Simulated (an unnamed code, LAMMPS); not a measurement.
# Molecular dynamics of glassy 81SiO2-7Na2O-7CaO-4ZnO (mol %) (78 atoms)

How do the atoms of glassy 81SiO2-7Na2O-7CaO-4ZnO (mol %) (78 atoms) move, and what local order do they keep?

Program: the unnamed code. Level of theory: Kohn-Sham DFT, PBE, PAW (set soft_2), plane waves. Results are calculated unless marked as measured.

## (1) The structure

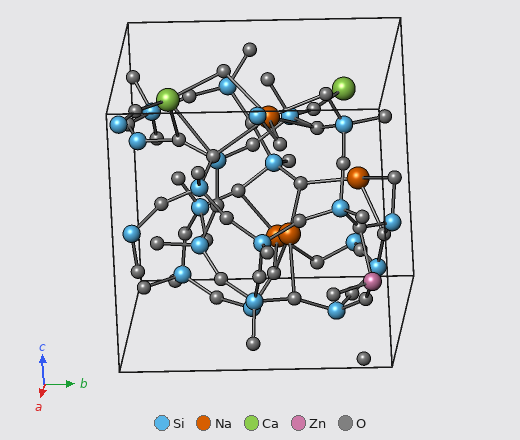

Start, viewed slightly off an axis; silicon blue, sodium orange, calcium green, zinc pink, oxygen grey. Bonds to atoms that aren't drawn are left out. Some periodic images of atoms are drawn too.

The cell holds 78 atoms: 22 Si, 4 Na, 2 Ca, 1 Zn and 49 O. Cell: a = 10.125 Å, b = 10.125 Å, c = 10.125 Å, α = 90.0°, β = 90.0°, γ = 90.0°. 78 atoms (22 Si, 4 Na, 2 Ca, 1 Zn, 49 O) placed at random at 2.4 g/cm³, melted at 4000 K for 10 ps at fixed volume with the Morse and Coulomb pair potential with partial charges (Pedone, Malavasi, Menziani, Cormack and Segre, J. Phys. Chem. B 110, 11780 (2006)). Quenched from 4000 K to 300 K at 300 K/ps and fixed volume, held 10 ps at zero pressure.

Before any run, some limits are plain. The quench rate of 300 K/ps is orders of magnitude faster than experiment, which tends to freeze in extra defects. The starting topology of bonds comes from the classical model, and needn't be the one that DFT or experiment would give. The Brillouin zone is sampled at Γ only, in a cell whose shortest periodic width is 10 Å.

## (2) Making the structure

A classical potential supplies the starting structure, since it reaches far longer times than DFT.

This step: classical MD, Morse and Coulomb pair potential with partial charges (Pedone, Malavasi, Menziani, Cormack and Segre, J. Phys. Chem. B 110, 11780 (2006)) (LAMMPS 22 Jul 2025 - Update 4).

in.lmp reads:

```
# melt-quench of Si22Na4Ca2Zn1O49
units metal
atom_style charge
boundary p p p
region box block 0 10.4215 0 10.4215 0 10.4215
create_box 5 box
mass 1 28.0850   # Si
mass 2 22.9898   # Na
mass 3 40.0780   # Ca
mass 4 65.3800   # Zn
mass 5 15.9990   # O
create_atoms 1 random 22 673603 NULL overlap 1.5 maxtry 2000
create_atoms 2 random 4 673610 NULL overlap 1.5 maxtry 2000
create_atoms 3 random 2 673617 NULL overlap 1.5 maxtry 2000
create_atoms 4 random 1 673624 NULL overlap 1.5 maxtry 2000
create_atoms 5 random 49 673631 NULL overlap 1.5 maxtry 2000
pair_style hybrid/overlay pedone 5.5 coul/long 8.0
pair_coeff * * coul/long
pair_coeff 1 5 pedone 0.340554 2.006700 2.100000 1   # Si-O
pair_coeff 2 5 pedone 0.023363 1.763867 3.006315 5   # Na-O
pair_coeff 3 5 pedone 0.030211 2.241334 2.923245 5   # Ca-O
pair_coeff 4 5 pedone 0.001221 3.150679 2.851850 1   # Zn-O
pair_coeff 5 5 pedone 0.042395 1.379316 3.618701 22   # O-O
set type 1 charge 2.4
set type 2 charge 0.6
set type 3 charge 1.2
set type 4 charge 1.2
set type 5 charge -1.2
kspace_style pppm 1.0e-4
neigh_modify delay 0 every 1 check yes
thermo_style custom step time temp pe press density
thermo_modify norm yes
timestep 0.002
thermo 100
# [... 15 lines left out ...]
fix md all nvt temp 4000 300 0.2
run 6167 post no
unfix md
thermo 1666
fix md all npt temp 300 300 0.2 iso 0 0 2
run 5000 post no
unfix md
write_dump all custom glass.dump id type xs ys zs modify sort id
```

Started as:

```bash
> lmp -in in.lmp -log none -nocite
```

Numbers of over 12 decimals in the logs are rounded to 6 here.

Log:

```text
LAMMPS (22 Jul 2025 - Update 4)
Created orthogonal box = (0 0 0) to (10.4215 10.4215 10.4215)
Created 22 atoms
Created 4 atoms
Created 2 atoms
Created 1 atoms
Created 49 atoms
PPPM initialization ...
  G vector (1/distance) = 0.38652042
  grid = 12 12 12
  estimated relative force accuracy = 4.8084622e-05
   Step          Time           Temp          PotEng         Press         Density
         0   0              0             -3.198265       473242.26      2.4050333
        90   0.18           0             -15.666625     -8489.6142      2.4050333
Minimization stats:
  Stopping criterion = energy tolerance
  Energy initial, next-to-last, final =
     -3.19826496370697  -15.6651687098153  -15.6666252548394
  Force two-norm initial, final = 264.89318 2.5685451
  Iterations, force evaluations = 90 108
   Step          Time           Temp          PotEng         Press         Density
[... 7 lines left out ...]
      2499   4.998          3480.269      -15.162893     -12735.94       2.4050333
      3332   6.664          4525.9781     -15.187438      29967.349      2.4050333
      4165   8.33           3938.0883     -15.098058      26503.49       2.4050333
      4998   9.996          4283.8623     -15.263965      11046.117      2.4050333
      5831   11.662         4201.823      -15.214507      25790.526      2.4050333
[... 1 line left out ...]
   Step          Time           Temp          PotEng         Press         Density
[... 12 lines left out ...]
   Step          Time           Temp          PotEng         Press         Density
[... 1 line left out ...]
     13328   26.656         287.57971     -15.849294     -9726.064       2.5896079
     14994   29.988         266.54877     -15.856949      10472.416      2.6724992
     16660   33.32          309.22607     -15.858324     -3260.5627      2.6130359
     17167   34.334         316.20323     -15.855765     -404.00793      2.6224487
```

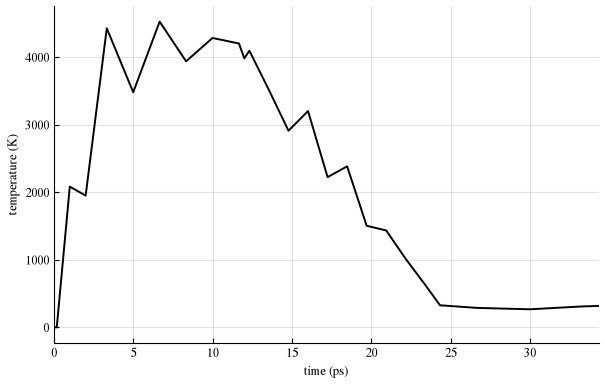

Temperature against time.

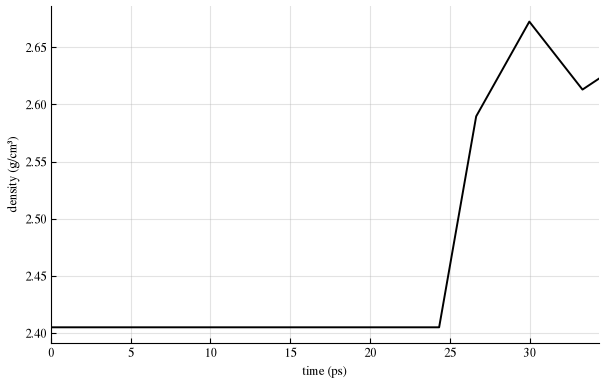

Density against time.

## (3) Dynamics at 900 K

Without a thermostat the total energy must stay constant, which tests forces and time step. The time step is 1.0 fs.

input.yaml reads:

```yaml
crystal:
  lattice:
    - [10.12515, 0.0, 0.0]
    - [0.0, 10.12515, 0.0]
    - [0.0, 0.0, 10.12515]
  atoms:
    - { symbol: Si, position: [0.24341, 0.25369, 0.36632] }
    - { symbol: Si, position: [0.53984, 0.27407, 0.32374] }
    - { symbol: Si, position: [0.02493, 0.79244, 0.14222] }
    - { symbol: Si, position: [0.56697, 0.82767, 0.78986] }
    - { symbol: Si, position: [0.36824, 0.43672, 0.01717] }
    - { symbol: Si, position: [0.90019, 0.06114, 0.50033] }
    - { symbol: Si, position: [0.07128, 0.36056, 0.77227] }
    - { symbol: Si, position: [0.4125, 0.05381, 0.68664] }
    - { symbol: Si, position: [0.58418, 0.76707, 0.0764] }
    - { symbol: Si, position: [0.52212, 0.98164, 0.39262] }
    - { symbol: Si, position: [0.18914, 0.1706, 0.08823] }
    - { symbol: Si, position: [0.95, 0.03866, 0.9416] }
    - { symbol: Si, position: [0.84427, 0.53277, 0.43465] }
    - { symbol: Si, position: [0.12429, 0.0828, 0.69768] }
    - { symbol: Si, position: [0.79824, 0.30784, 0.63782] }
    - { symbol: Si, position: [0.33748, 0.60904, 0.74615] }
    - { symbol: Si, position: [0.4921, 0.34943, 0.63502] }
    - { symbol: Si, position: [0.7437, 0.81617, 0.52869] }
    - { symbol: Si, position: [0.94373, 0.54858, 0.9633] }
    - { symbol: Si, position: [0.31757, 0.89912, 0.14775] }
    - { symbol: Si, position: [0.14672, 0.52279, 0.49896] }
    - { symbol: Si, position: [0.71227, 0.48047, 0.16343] }
    - { symbol: Na, position: [0.65742, 0.56078, 0.85669] }
    - { symbol: Na, position: [0.26091, 0.83992, 0.47453] }
    - { symbol: Na, position: [0.4223, 0.59331, 0.31968] }
    - { symbol: Na, position: [0.14314, 0.52198, 0.21377] }
    - { symbol: Ca, position: [0.0041, 0.77892, 0.73088] }
    - { symbol: Ca, position: [0.60341, 0.19044, 0.91168] }
    - { symbol: Zn, position: [0.7979, 0.92438, 0.26193] }
    - { symbol: O, position: [0.79836, 0.16576, 0.57809] }
    - { symbol: O, position: [0.6267, 0.35398, 0.22241] }
    - { symbol: O, position: [0.02304, 0.01078, 0.79709] }
    - { symbol: O, position: [0.17489, 0.18706, 0.24152] }
    - { symbol: O, position: [0.39374, 0.93688, 0.30296] }
    - { symbol: O, position: [0.51281, 0.39146, 0.98671] }
    - { symbol: O, position: [0.64904, 0.3503, 0.7062] }
    - { symbol: O, position: [0.45082, 0.20862, 0.70237] }
    - { symbol: O, position: [0.0021, 0.56458, 0.454] }
    - { symbol: O, position: [0.5719, 0.12083, 0.34568] }
    - { symbol: O, position: [0.04096, 0.08807, 0.56478] }
    - { symbol: O, position: [0.17921, 0.39055, 0.40504] }
    - { symbol: O, position: [0.53289, 0.34419, 0.47442] }
    - { symbol: O, position: [0.89313, 0.6209, 0.83387] }
    - { symbol: O, position: [0.87029, 0.90665, 0.53851] }
    - { symbol: O, position: [0.04043, 0.4455, 0.90099] }
    - { symbol: O, position: [0.64126, 0.87269, 0.41717] }
    - { symbol: O, position: [0.38931, 0.28341, 0.28997] }
    - { symbol: O, position: [0.80561, 0.08868, 0.9418] }
    - { symbol: O, position: [0.77155, 0.66597, 0.49287] }
    - { symbol: O, position: [0.20812, 0.6847, 0.72612] }
    - { symbol: O, position: [0.6211, 0.77217, 0.92884] }
    - { symbol: O, position: [0.18052, 0.82714, 0.16803] }
    - { symbol: O, position: [0.25573, 0.62803, 0.45589] }
    - { symbol: O, position: [0.68114, 0.82881, 0.67983] }
    - { symbol: O, position: [0.2825, 0.18305, 0.49341] }
    - { symbol: O, position: [0.29263, 0.03755, 0.07727] }
    - { symbol: O, position: [0.47916, 0.99449, 0.55069] }
    - { symbol: O, position: [0.46008, 0.71851, 0.74124] }
    - { symbol: O, position: [0.33678, 0.52073, 0.13926] }
    - { symbol: O, position: [0.88926, 0.07587, 0.34936] }
    - { symbol: O, position: [0.42993, 0.81241, 0.08746] }
    - { symbol: O, position: [0.82081, 0.47838, 0.03778] }
    - { symbol: O, position: [0.01209, 0.64974, 0.06319] }
    - { symbol: O, position: [0.11579, 0.44706, 0.6438] }
    - { symbol: O, position: [0.66232, 0.88381, 0.14694] }
    - { symbol: O, position: [0.05494, 0.13058, 0.01747] }
    - { symbol: O, position: [0.40358, 0.47407, 0.6613] }
    - { symbol: O, position: [0.93163, 0.79212, 0.26158] }
    - { symbol: O, position: [0.26526, 0.00678, 0.70052] }
    - { symbol: O, position: [0.91539, 0.3175, 0.7361] }
    - { symbol: O, position: [0.82064, 0.40452, 0.52642] }
    - { symbol: O, position: [0.33699, 0.53414, 0.8896] }
    - { symbol: O, position: [0.15138, 0.22591, 0.76482] }
    - { symbol: O, position: [0.50301, 0.97283, 0.79613] }
    - { symbol: O, position: [0.96968, 0.89511, 0.02452] }
    - { symbol: O, position: [0.63148, 0.61949, 0.14338] }
    - { symbol: O, position: [0.80332, 0.5117, 0.29041] }
    - { symbol: O, position: [0.26514, 0.29935, 0.02324] }
kpoints:
  mp_grid: { grid: [1, 1, 1] }
hamiltonian:
  xc: pbe
scf:
  occupations: { method: fermi_dirac, width: 0.078 }
output:
  forces: true
md:
  timestep: 1.0
  n_steps: 301
  ensemble: nve
  temperature: 900
  initial_velocities: maxwell_boltzmann
  seed: 1729
```

Started as:

```bash
> dft run input.yaml --threads 4 --pin off --max-ram 8192MiB --backend cpu --events-out ev --progress --plain --runs-dir out
```

Log:

```text
Warning: md: disabling space-group detection — thermal motion breaks the input geometry's symmetry, so no spatial operation reduces the k-mesh or symmetrises the density; time reversal is kept, so that k and −k are solved as one point where they differ and the mesh holds both, and exact exchange and, on two spinor components, a DFT+U term hold to it where the run has them: [...]
Engine: dft, aarch64-unknown-linux-gnu
Pseudopotentials: kind: paw
Pseudopotential: Si, paw, valence charge 4, recommended cutoff 420 eV (normal), Si.paw
Pseudopotential: Na, paw, valence charge 9, recommended cutoff 420 eV (normal), Na.paw
Pseudopotential: Ca, paw, valence charge 10, recommended cutoff 420 eV (normal), Ca.paw
Pseudopotential: Zn, paw, valence charge 12, recommended cutoff 420 eV (normal), Zn.paw
Pseudopotential: O, paw, valence charge 6, recommended cutoff 420 eV (normal), O.paw
[... 5 lines on functional and potentials left out ...]
Crystal: 78 atoms, lattice volume = 1038.017 Å³
Basis set: ecut = 420 eV, 20341 PW (Γ), exchange–correlation on 144×144×144 points (8 copies of the dense FFT grid, shifted against one another)
Bands: 303, of which v1, the nominal top of the filled ones, is band 225 counted from 1 (224 counted from 0)
Symmetry: 1 space group operations
k-points: 1
[... 11 lines on functional and potentials left out ...]
Initial density: superposition of atomic densities (neutral atoms: chi_scale 0, normalization atom), corrected by the library's trained network
Initial wavefunctions: pseudopotential atomic-orbital guess
Functional: x = pbe(κ = 0.804, μ = 0.219515), c = pbe(β = 0.066725)
SCF iter   1: F=—  HF=-54764.004487 eV  |F-HF|=—  |Δ(HF+E_count)|=         —  Δρ=2.64e-3  dr2=1.47e-1  ethr=1.77e-3  ⟨swp⟩=7.0  Hψ=1570  notcnv=0  defer=28
preconditioner: auto → Resta (q_TF=auto, 2.374 Å⁻¹)  ε∞=3.1  [insulator: Δε(μ)=2.960 eV  Ē_g=16.548 eV  σ=0.078 eV  W_gap=1.00  n_scr=250 (ndim 8)  ℏωp=24.1 eV  f_vac=0.150  D(μ)=0.00/eV (n_scr^D=0)  ε∞_Penn≈3.1]
SCF iter   2: F=—  HF=-54763.984073 eV  |F-HF|=—  |Δ(HF+E_count)|=   2.04e-2  Δρ=1.43e-3  dr2=3.68e-2  ethr=3.28e-5  ⟨swp⟩=2.0  Hψ=503  notcnv=0  defer=54
SCF iter   3: F=—  HF=-54763.979594 eV  |F-HF|=—  |Δ(HF+E_count)|=   4.48e-3  Δρ=6.91e-4  dr2=9.95e-3  ethr=8.18e-6  ⟨swp⟩=2.0  Hψ=386  notcnv=0  defer=54
SCF iter   4: F=—  HF=-54763.977678 eV  |F-HF|=—  |Δ(HF+E_count)|=   1.92e-3  Δρ=2.64e-4  dr2=8.46e-4  ethr=2.21e-6  ⟨swp⟩=2.0  Hψ=391  notcnv=0  defer=54
SCF iter   5: F=—  HF=-54763.977722 eV  |F-HF|=—  |Δ(HF+E_count)|=   4.41e-5  Δρ=1.62e-4  dr2=2.25e-4  ethr=1.88e-7  ⟨swp⟩=2.0  Hψ=396  notcnv=0  defer=54
SCF iter   6: F=—  HF=-54763.977736 eV  |F-HF|=—  |Δ(HF+E_count)|=   1.38e-5  Δρ=4.43e-5  dr2=1.69e-5  ethr=5.01e-8  ⟨swp⟩=2.0  Hψ=398  notcnv=0  defer=54
SCF iter   7: F=—  HF=-54763.979277 eV  |F-HF|=—  |Δ(HF+E_count)|=   1.54e-3  Δρ=2.26e-5  dr2=4.62e-6  ethr=3.75e-9  ⟨swp⟩=2.0  Hψ=528  notcnv=0  defer=64
SCF iter   8: F=—  HF=-54763.979279 eV  |F-HF|=—  |Δ(HF+E_count)|=   1.93e-6  Δρ=7.51e-6  dr2=6.46e-7  ethr=1.03e-9  ⟨swp⟩=2.0  Hψ=386  notcnv=0  defer=64
SCF iter   9: F=—  HF=-54763.979280 eV  |F-HF|=—  |Δ(HF+E_count)|=   5.75e-7  Δρ=3.31e-6  dr2=1.13e-7  ethr=1.44e-10  ⟨swp⟩=2.0  Hψ=397  notcnv=0  defer=64
SCF iter  10: F=-54763.979280 eV  HF=-54763.979280 eV  |F-HF|=1.10e-8  |Δ(HF+E_count)|=   5.26e-8  Δρ=1.37e-6  dr2=1.96e-8  ethr=1.73e-11  ⟨swp⟩=4.0  Hψ=902  notcnv=0
SCF 1 converged in 10 iterations: F = -54763.979280 eV  dr2 = 1.96e-8
[... from here on, the SCF cycles and remarks between the steps are left out, and one step in 2 is shown ...]
md step     0: t =     0.00 fs  T =   900.0 K  F+E_penalty+E_count = -54763.97927972 eV  E_kin = 8.957718 eV  conserved = -54755.02156180 eV  (10 SCF iters)
md step     1: t =     1.00 fs  T =   887.6 K  F+E_penalty+E_count = -54763.85541718 eV  E_kin = 8.834470 eV  conserved = -54755.02094689 eV  (8 SCF iters)
md step     3: t =     3.00 fs  T =   863.4 K  F+E_penalty+E_count = -54763.61317086 eV  E_kin = 8.593629 eV  conserved = -54755.01954212 eV  (9 SCF iters)
md step     5: t =     5.00 fs  T =   848.3 K  F+E_penalty+E_count = -54763.46089006 eV  E_kin = 8.442881 eV  conserved = -54755.01800903 eV  (5 SCF iters)
md step     7: t =     7.00 fs  T =   851.6 K  F+E_penalty+E_count = -54763.49307208 eV  E_kin = 8.475510 eV  conserved = -54755.01756257 eV  (4 SCF iters)
md step     9: t =     9.00 fs  T =   874.9 K  F+E_penalty+E_count = -54763.72697283 eV  E_kin = 8.707512 eV  conserved = -54755.01946035 eV  (3 SCF iters)
md step    11: t =    11.00 fs  T =   905.0 K  F+E_penalty+E_count = -54764.03099217 eV  E_kin = 9.007775 eV  conserved = -54755.02321759 eV  (4 SCF iters)
md step    13: t =    13.00 fs  T =   917.8 K  F+E_penalty+E_count = -54764.16089161 eV  E_kin = 9.134873 eV  conserved = -54755.02601885 eV  (4 SCF iters)
md step    15: t =    15.00 fs  T =   894.7 K  F+E_penalty+E_count = -54763.93042435 eV  E_kin = 8.905379 eV  conserved = -54755.02504538 eV  (4 SCF iters)
md step    17: t =    17.00 fs  T =   839.5 K  F+E_penalty+E_count = -54763.37673588 eV  E_kin = 8.355966 eV  conserved = -54755.02076996 eV  (4 SCF iters)
md step    19: t =    19.00 fs  T =   775.6 K  F+E_penalty+E_count = -54762.73605055 eV  E_kin = 7.719390 eV  conserved = -54755.01666019 eV  (4 SCF iters)
md step    21: t =    21.00 fs  T =   726.4 K  F+E_penalty+E_count = -54762.24548054 eV  E_kin = 7.230052 eV  conserved = -54755.01542840 eV  (4 SCF iters)
md step    23: t =    23.00 fs  T =   699.8 K  F+E_penalty+E_count = -54761.98200862 eV  E_kin = 6.965497 eV  conserved = -54755.01651194 eV  (4 SCF iters)
md step    25: t =    25.00 fs  T =   689.8 K  F+E_penalty+E_count = -54761.88335379 eV  E_kin = 6.865647 eV  conserved = -54755.01770665 eV  (4 SCF iters)
[...]
md step   293: t =   293.00 fs  T =   878.6 K  F+E_penalty+E_count = -54763.76905816 eV  E_kin = 8.745057 eV  conserved = -54755.02400071 eV  (4 SCF iters)
md step   295: t =   295.00 fs  T =   909.8 K  F+E_penalty+E_count = -54764.08177193 eV  E_kin = 9.055422 eV  conserved = -54755.02634977 eV  (4 SCF iters)
md step   297: t =   297.00 fs  T =   905.1 K  F+E_penalty+E_count = -54764.03178276 eV  E_kin = 9.008151 eV  conserved = -54755.02363133 eV  (4 SCF iters)
md step   299: t =   299.00 fs  T =   878.5 K  F+E_penalty+E_count = -54763.76307005 eV  E_kin = 8.743935 eV  conserved = -54755.01913469 eV  (4 SCF iters)
md step   301: t =   301.00 fs  T =   855.6 K  F+E_penalty+E_count = -54763.53233682 eV  E_kin = 8.515401 eV  conserved = -54755.01693619 eV  (9 SCF iters)
SCF converged after 9 iterations
Free energy (F): -54763.532337 eV
Harris-Foulkes:  -54763.532337 eV  (|F-HF|=9.98e-9)
Internal energy: -54763.532337 eV  (E = F + TS)
E sigma→0 (E₀):  -54763.532337 eV
Fermi energy:    5.729453 eV
--- Per-component energies (eV) ---
  E_band       = -2617.938817
  E_kinetic    = 10891.850453
  E_local      = -33675.080421  (includes V_loc(G=0)·N_el)
  E_nonlocal   = 4086.924322
  E_hartree    = 12456.374650
  E_xc         = -5438.562391
  E_vxc        = -6292.677672  (∫ρ·V_xc dr)
  E_paw        = -23667.648360  (= ΣΔE_a)
  E_vpaw       = -2541.832313  (= ΣTr[D̂ρ^β])
  E_aug_tail   = 0.123745  (compensation charges beyond the density's cutoff)
  E_ewald      = -19417.514335
  E_smearing   = -0.000000  (= −TS)
  E_closure    = 0.000000  (closes the sum)
  Σ components = -54763.532337   (vs F -54763.532337, Δ=0.00e0)
--- Forces (eV/Å), atoms counted from 1 ---
  atom   1  Si    -0.57063816    -0.47738994     0.57953178
  atom   2  Si    -1.94333479    -1.62464536     0.37516019
  atom   3  Si    -0.58913658     2.09165989     1.60120818
  atom   4  Si    -0.79086321     2.89229774     0.32752306
  atom   5  Si     2.13309655     0.58309385    -1.86773515
  atom   6  Si     1.51268277     0.49259032     2.40882111
  atom   7  Si    -2.21878553    -0.17183765    -2.45908692
  atom   8  Si     0.04850782    -0.15122330    -0.33880513
  atom   9  Si     1.03313669     0.30488913    -3.14677412
  atom  10  Si     0.31474875     0.81201179     2.01842532
  atom  11  Si     1.12634174     0.35746299    -0.60450255
  atom  12  Si    -3.32457361    -1.46740868     5.37158595
  atom  13  Si     0.78431613    -1.57942428     1.91314288
  atom  14  Si     0.40548250     0.87126047     2.39898569
[...]
atom  77  O     -1.31218145     0.17523535    -1.66380398
  atom  78  O     -1.62590775    -2.73894450    -0.29245186
  max |Σ_I F_I| component: 3.60e-5 eV/Å
--- MD trajectory: 301 steps, t = 0.0 → 301.0 fs ---
  final state: T = 855.6 K   F+E_penalty+E_count = -54763.53233682 eV   E_kin = 8.515401 eV
  conserved energy: peak-to-peak 1.620e-2 eV (2.076e-4 eV/atom) over 301.0 fs
```

The job ended after 22 min (4 threads of Arm Neoverse V2, shared host; peak memory 1.4 GiB; 86 min of CPU time).

In the SCF lines HF is the Harris–Foulkes energy and dr2 the Hartree energy of the density residual, in eV; the loop may stop once dr2 is under the threshold and the program's other checks hold. Hψ counts applications of the Hamiltonian.

The program notes that it switched symmetry off.

(Continued in part 2 of 3.)

[Logs are printed without paths, hosts, clocks, repeated set-up lines and the standing remarks that a program may print on its own settings, such as how far it seeks lower states.]

[Hosts, paths, dates, database ids (printed as entryN), source tags and the programs' standing remarks are cut or masked in the printed files.]
